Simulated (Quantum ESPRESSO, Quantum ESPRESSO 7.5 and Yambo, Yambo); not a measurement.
**SrTiO3 (Tausonite): a self-consistent loop beyond G0W0, cycle by cycle**

How far does self-consistency move the gap of SrTiO3 (Tausonite)?

Main program and level: Quantum ESPRESSO 7.5 and Yambo 5.3.0; PBE and many-body steps on it, plane waves.

**The experiments to reproduce.**

- Gap 3.77 eV: direct gap (M0 critical point); spectroscopic ellipsometry, second-derivative fit; 300 K; bulk crystal (commercial single crystal) (“Optical probe of ferroelectric order in bulk and thin film perovskite titanates”, 2013, arxiv:1309.1245).

This is a report of a sequence of runs, with most program output left out.

### 1. Set-up

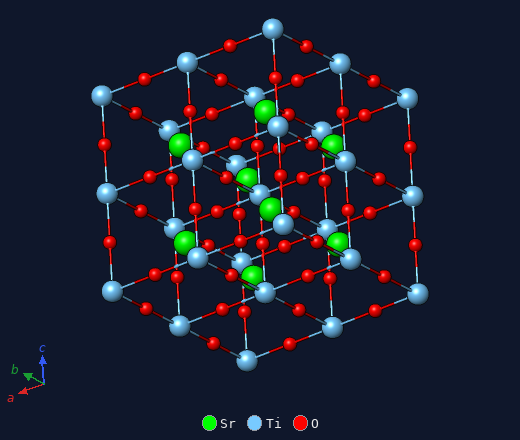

Start, viewed from a free direction; strontium green, titanium blue, oxygen red. 2×2×2 cells are drawn. Some periodic images of atoms are drawn too.

The cell and positions come from the Crystallography Open Database and are kept as given unless a step says otherwise.

### 2. Empty states on the mesh, 4×4×4 mesh, 107 bands

This step: Quantum ESPRESSO 7.5; DFT, PBE, plane waves, norm-conserving pseudopotentials.

The sums over transitions need many empty states on a uniform mesh; this step solves for them.

pw.in

```
&control
  calculation = 'nscf'
  prefix = 'x'
  outdir = 'o'
  pseudo_dir = 'pseudo'
/
&system
  ibrav = 0
  nat = 5
  ntyp = 3
  ecutwfc = 76.0
  nbnd = 107
  force_symmorphic = .true.
/
&electrons
  conv_thr = 1e-9
  electron_maxstep = 80
  diago_full_acc = .true.
  diago_thr_init = 5e-6
/
ATOMIC_SPECIES
  Sr 87.62 Sr.upf
  Ti 47.867 Ti.upf
  O 15.999 O.upf
CELL_PARAMETERS angstrom
  3.9052800000 0.0000000000 0.0000000000
  0.0000000000 3.9052800000 0.0000000000
  0.0000000000 0.0000000000 3.9052800000
ATOMIC_POSITIONS crystal
  Sr 0.5000000000 0.5000000000 0.5000000000
  Ti 0.0000000000 0.0000000000 0.0000000000
  O 0.5000000000 0.0000000000 0.0000000000
  O 0.0000000000 0.5000000000 0.0000000000
  O 0.0000000000 0.0000000000 0.5000000000
K_POINTS automatic
  4 4 4 0 0 0
```

The run is started by

```bash
$ OMP_NUM_THREADS=1 mpirun -n 4 pw.x -nk 4 -in pw.in > pw.out
```

Wall time 13 s (4 MPI ranks of Arm Neoverse V1, shared host); peak memory 0.38 GiB; 51 s of CPU time.

Numbers from this step:

* gap: 1.908 eV
* k of the valence top: -0.5, -0.5, -0.5
* k of the conduction bottom: 0, 0, 0
* least direct gap: 2.263 eV
* k points computed: 10
* lowest point of the top converged band, above the valence top: 62.8065 eV

On this mesh the gap is 1.908 eV.

The density comes from a self-consistent run that is not shown.

### 3. Conversion and set-up

This step: Yambo 5.3.0; conversion and set-up on PBE, plane waves, norm-conserving pseudopotentials.

The states are converted to the many-body program's format and the q mesh is built.

The run is started by

```bash
$ (cd o/x.save; p2y > p2y.log; mv SAVE ../..); yambo > setup.log
```

### 4. G0W0

G0W0 replaces the xc potential by the self-energy, built once from these orbitals. Only a window of levels is corrected, while the sums run over the empty bands that the input names.

This step: G0W0 on PBE, plane waves, norm-conserving pseudopotentials.

gw1.in

```
HF_and_locXC
gw0
dyson
ppa
em1d
rim_cut
RandQpts= 1000000
RandGvec= 1 RL
EXXRLvcs= 76 Ry
VXCRLvcs= 304 Ry
Chimod= "HARTREE"
% BndsRnXp
 1 | 107 |
%
NGsBlkXp= 9 Ry
% LongDrXp
 1 | 1 | 1 |
%
% GbndRnge
 1 | 107 |
%
DysSolver= "n"
ExtendOut
PPAPntXp= 27.21138 eV
% QPkrange
 10 | 10 | 19 | 22 |
 1 | 1 | 19 | 22 |
%
```

The run is started by

```bash
$ OMP_NUM_THREADS=1 mpirun -n 4 yambo -F gw1.in -J gw1 -C gw1 > gw1.log
```

Numbers from this step:

```
G0W0 gap on the points computed              : 3.489 eV
starting gap on the mesh                     : 1.908 eV
k of the valence top                         : -0.5, -0.5, -0.5
k of the conduction bottom                   : 0, 0, 0
least direct G0W0 gap on the computed points : 3.857 eV
Z at the valence top                         : 0.7678
Z at the conduction bottom                   : 0.7802
```

The gap on the mesh goes from 1.91 eV to 3.49 eV, a correction of +1.58 eV.

### 5. evGW0, cycle 1

This step: evGW0 on PBE, plane waves, norm-conserving pseudopotentials.

gw3.in, as its differences from gw1.in of step 4:

```diff
@@ -25,4 +25,4 @@
 % QPkrange
- 10 | 10 | 19 | 22 |
- 1 | 1 | 19 | 22 |
+ 1 | 10 | 12 | 27 |
 %
+GfnQPdb= "E < ./gw2/ndb.QP"
```

The run is started by

```bash
$ OMP_NUM_THREADS=1 mpirun -n 4 yambo -F gw3.in -J gw3,gw1_W -C gw3 > gw3.log
```

Numbers from this step:

```yaml
quasiparticle_gap_on_the_mesh: 3.805 eV
gap_of_the_density_functional_on_the_mesh: 1.908 eV
k_of_the_valence_top: -0.5, -0.5, -0.5
k_of_the_conduction_bottom: 0, 0, 0
least_direct_quasiparticle_gap_on_the_computed_points: 4.174 eV
z_at_the_valence_top: 0.7715
z_at_the_conduction_bottom: 0.8004
```

Against G0W0 in Yambo (4×4×4 mesh, 107 bands, screening to 122.5 eV, Godby-Needs plasmon pole), the gap moves by +0.317 eV.

The program's own table gives 4.121 eV, which is too large where the input levels are shifted: this version takes Σc at the unshifted level E₀, yet steps from the shifted one. The value above is the Newton step from E₀, E₀ + Z(Σc + Σx − Vxc), rebuilt from the printed columns.

### 6. evGW0, cycle 2

The corrected levels of the last cycle go back in.

gw4.in, as its differences from gw3.in of step 5:

```diff
@@ -27,2 +27,2 @@
 %
-GfnQPdb= "E < ./gw2/ndb.QP"
+GfnQPdb= "E < ./gw3_fix/ndb.QP"
```

The run is started by

```bash
$ OMP_NUM_THREADS=1 mpirun -n 4 yambo -F gw4.in -J gw4,gw1_W -C gw4 > gw4.log
```

Numbers from this step:

- quasiparticle gap on the mesh: 3.866 eV
- gap of the density functional on the mesh: 1.908 eV
- k of the valence top: -0.5, -0.5, -0.5
- k of the conduction bottom: 0, 0, 0
- least direct quasiparticle gap on the computed points: 4.234 eV

Against the cycle before, the gap moves by +0.060 eV.

The program's own table gives 4.237 eV, which is too large where the input levels are shifted: this version takes Σc at the unshifted level E₀, yet steps from the shifted one. The value above is the Newton step from E₀, E₀ + Z(Σc + Σx − Vxc), rebuilt from the printed columns.

### 7. evGW0, cycle 3

gw5.in, as its differences from gw4.in of step 6:

```diff
@@ -27,2 +27,2 @@
 %
-GfnQPdb= "E < ./gw3_fix/ndb.QP"
+GfnQPdb= "E < ./gw4_fix/ndb.QP"
```

The run is started by

```bash
$ OMP_NUM_THREADS=1 mpirun -n 4 yambo -F gw5.in -J gw5,gw1_W -C gw5 > gw5.log
```

Numbers from this step:

```yaml
quasiparticle_gap_on_the_mesh: 3.877 eV
gap_of_the_density_functional_on_the_mesh: 1.908 eV
k_of_the_valence_top: -0.5, -0.5, -0.5
k_of_the_conduction_bottom: 0, 0, 0
least_direct_quasiparticle_gap_on_the_computed_points: 4.245 eV
```

Against the cycle before, the gap moves by +0.011 eV.

The program's own table gives 4.259 eV, which is too large where the input levels are shifted: this version takes Σc at the unshifted level E₀, yet steps from the shifted one. The value above is the Newton step from E₀, E₀ + Z(Σc + Σx − Vxc), rebuilt from the printed columns.

### 8. evGW, cycle 1

This step: evGW on PBE, plane waves, norm-conserving pseudopotentials.

gw6.in, as its differences from gw5.in of step 7:

```diff
@@ -27,2 +27,3 @@
 %
-GfnQPdb= "E < ./gw4_fix/ndb.QP"
+GfnQPdb= "E < ./gw2/ndb.QP"
+XfnQPdb= "E < ./gw2/ndb.QP"
```

The run is started by

```bash
$ OMP_NUM_THREADS=1 mpirun -n 4 yambo -F gw6.in -J gw6 -C gw6 > gw6.log
```

Numbers from this step:

| Quantity | Value |
| --- | --- |
| quasiparticle gap on the mesh | 4.229 eV |
| gap of the density functional on the mesh | 1.908 eV |
| k of the valence top | -0.5, -0.5, -0.5 |
| k of the conduction bottom | 0, 0, 0 |
| least direct quasiparticle gap on the computed points | 4.585 eV |

Against G0W0 in Yambo (4×4×4 mesh, 107 bands, screening to 122.5 eV, Godby-Needs plasmon pole), the gap moves by +0.741 eV.

The program's own table gives 4.517 eV, which is too large where the input levels are shifted: this version takes Σc at the unshifted level E₀, yet steps from the shifted one. The value above is the Newton step from E₀, E₀ + Z(Σc + Σx − Vxc), rebuilt from the printed columns.

### 9. evGW, cycle 2

gw7.in, as its differences from gw6.in of step 8:

```diff
@@ -27,3 +27,3 @@
 %
-GfnQPdb= "E < ./gw2/ndb.QP"
-XfnQPdb= "E < ./gw2/ndb.QP"
+GfnQPdb= "E < ./gw6_fix/ndb.QP"
+XfnQPdb= "E < ./gw6_fix/ndb.QP"
```

The run is started by

```bash
$ OMP_NUM_THREADS=1 mpirun -n 4 yambo -F gw7.in -J gw7 -C gw7 > gw7.log
```

This step gave:

| Property | Result |
| --- | --- |
| quasiparticle gap on the mesh | 4.501 eV |
| gap of the density functional on the mesh | 1.908 eV |
| k of the valence top | -0.5, -0.5, -0.5 |
| k of the conduction bottom | 0, 0, 0 |
| least direct quasiparticle gap on the computed points | 4.851 eV |

Against the cycle before, the gap moves by +0.272 eV.

The program's own table gives 4.893 eV, which is too large where the input levels are shifted: this version takes Σc at the unshifted level E₀, yet steps from the shifted one. The value above is the Newton step from E₀, E₀ + Z(Σc + Σx − Vxc), rebuilt from the printed columns.

### 10. evGW, cycle 3

gw8.in, as its differences from gw7.in of step 9:

```diff
@@ -27,3 +27,3 @@
 %
-GfnQPdb= "E < ./gw6_fix/ndb.QP"
-XfnQPdb= "E < ./gw6_fix/ndb.QP"
+GfnQPdb= "E < ./gw7_fix/ndb.QP"
+XfnQPdb= "E < ./gw7_fix/ndb.QP"
```

The run is started by

```bash
$ OMP_NUM_THREADS=1 mpirun -n 4 yambo -F gw8.in -J gw8 -C gw8 > gw8.log
```

This step gave:

- quasiparticle gap on the mesh: 4.592 eV
- gap of the density functional on the mesh: 1.908 eV
- k of the valence top: -0.5, -0.5, -0.5
- k of the conduction bottom: 0, 0, 0
- least direct quasiparticle gap on the computed points: 4.941 eV

Against the cycle before, the gap moves by +0.091 eV.

The program's own table gives 5.019 eV, which is too large where the input levels are shifted: this version takes Σc at the unshifted level E₀, yet steps from the shifted one. The value above is the Newton step from E₀, E₀ + Z(Σc + Σx − Vxc), rebuilt from the printed columns.

### 11. evGW, cycle 4

gw9.in, as its differences from gw8.in of step 10:

```diff
@@ -27,3 +27,3 @@
 %
-GfnQPdb= "E < ./gw7_fix/ndb.QP"
-XfnQPdb= "E < ./gw7_fix/ndb.QP"
+GfnQPdb= "E < ./gw8_fix/ndb.QP"
+XfnQPdb= "E < ./gw8_fix/ndb.QP"
```

The run is started by

```bash
$ OMP_NUM_THREADS=1 mpirun -n 4 yambo -F gw9.in -J gw9 -C gw9 > gw9.log
```

This step gave:

```yaml
quasiparticle_gap_on_the_mesh: 4.622 eV
gap_of_the_density_functional_on_the_mesh: 1.908 eV
k_of_the_valence_top: -0.5, -0.5, -0.5
k_of_the_conduction_bottom: 0, 0, 0
least_direct_quasiparticle_gap_on_the_computed_points: 4.970 eV
```

Against the cycle before, the gap moves by +0.030 eV.

The program's own table gives 5.060 eV, which is too large where the input levels are shifted: this version takes Σc at the unshifted level E₀, yet steps from the shifted one. The value above is the Newton step from E₀, E₀ + Z(Σc + Σx − Vxc), rebuilt from the printed columns.

### 12. evGW, cycle 5

gw10.in, as its differences from gw9.in of step 11:

```diff
@@ -27,3 +27,3 @@
 %
-GfnQPdb= "E < ./gw8_fix/ndb.QP"
-XfnQPdb= "E < ./gw8_fix/ndb.QP"
+GfnQPdb= "E < ./gw9_fix/ndb.QP"
+XfnQPdb= "E < ./gw9_fix/ndb.QP"
```

The run is started by

```bash
$ OMP_NUM_THREADS=1 mpirun -n 4 yambo -F gw10.in -J gw10 -C gw10 > gw10.log
```

This step gave:

| Item | Value |
| --- | --- |
| quasiparticle gap on the mesh | 4.631 eV |
| gap of the density functional on the mesh | 1.908 eV |
| k of the valence top | -0.5, -0.5, -0.5 |
| k of the conduction bottom | 0, 0, 0 |
| least direct quasiparticle gap on the computed points | 4.979 eV |

Against the cycle before, the gap moves by +0.010 eV.

The program's own table gives 5.073 eV, which is too large where the input levels are shifted: this version takes Σc at the unshifted level E₀, yet steps from the shifted one. The value above is the Newton step from E₀, E₀ + Z(Σc + Σx − Vxc), rebuilt from the printed columns.

### 13. Side by side

| run | mesh | bands | screening cutoff (eV) | DFT gap (eV) | gap on the mesh (eV) | direct (eV) |
| --- | --- | --- | --- | --- | --- | --- |
| G0W0 | 4×4×4 | 107 | 122.5 | 1.908 | 3.489 | 3.857 |
| evGW0, cycle 1 | 4×4×4 | 107 | 122.5 | 1.908 | 3.805 | 4.174 |
| evGW0, cycle 2 | 4×4×4 | 107 | 122.5 | 1.908 | 3.866 | 4.234 |
| evGW0, cycle 3 | 4×4×4 | 107 | 122.5 | 1.908 | 3.877 | 4.245 |
| evGW, cycle 1 | 4×4×4 | 107 | 122.5 | 1.908 | 4.229 | 4.585 |
| evGW, cycle 2 | 4×4×4 | 107 | 122.5 | 1.908 | 4.501 | 4.851 |
| evGW, cycle 3 | 4×4×4 | 107 | 122.5 | 1.908 | 4.592 | 4.941 |
| evGW, cycle 4 | 4×4×4 | 107 | 122.5 | 1.908 | 4.622 | 4.970 |
| evGW, cycle 5 | 4×4×4 | 107 | 122.5 | 1.908 | 4.631 | 4.979 |

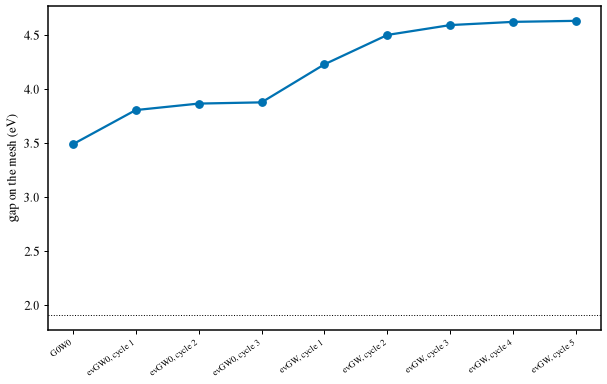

The gap through the cycles; the dotted line is the starting gap.

### 14. Results

```
G0W0           : 3.489 eV
evGW0, cycle 1 : 3.805 eV
evGW0, cycle 2 : 3.866 eV
evGW0, cycle 3 : 3.877 eV
evGW, cycle 1  : 4.229 eV
evGW, cycle 2  : 4.501 eV
evGW, cycle 3  : 4.592 eV
evGW, cycle 4  : 4.622 eV
evGW, cycle 5  : 4.631 eV
known limits   : not at the basis limit; no spin-orbit coupling; coarse k mesh
```

**Reading.** evGW0 ends at 3.88 eV, +0.39 eV from G0W0, after 3 cycles; the last moved the gap by 0.011 eV. evGW ends at 4.63 eV, +1.14 eV from G0W0, after 5 cycles; the last moved the gap by 0.010 eV. Against experiment, by evGW, cycle 5: the direct gap of 4.98 eV lies +1.21 eV from the measured 3.77 eV (direct, 300 K, 2013). An exciton line or allowed optical edge lies below the quasiparticle gap by the binding energy; a forbidden edge can push the onset above it. These are gaps on the mesh, at modest bands and cutoff. The calculation has static nuclei and no excitons; a measured gap holds zero-point and thermal motion, which mostly lowers it. Bands and cutoff are finite, so the gap is not at the basis limit. The miss can reach some tenths of an eV and take either sign; the mesh is an error of its own. The 4×4×4 mesh is coarse for this cell, which bears on the long-range parts of exchange and screening. This is the ideal cubic cell; many perovskites, halides above all, are cubic only on average, and local tilts or off-centring can widen the gap. The many-body steps are scalar-relativistic: spin-orbit coupling is not in them.

[Paths, hosts, dates, memory and timing lines, banners, echoed tables and standing remarks are left out of the program output.]

[Logs are printed without paths, hosts, clocks, repeated set-up lines and the standing remarks that a program may print on its own settings, such as how far it seeks lower states.]

[Runs of the session that timed out or met a known fault of the program may be left out.]

[Hosts, paths, dates, database ids (printed as entryN), source tags and the programs' standing remarks are cut or masked in the printed files.]
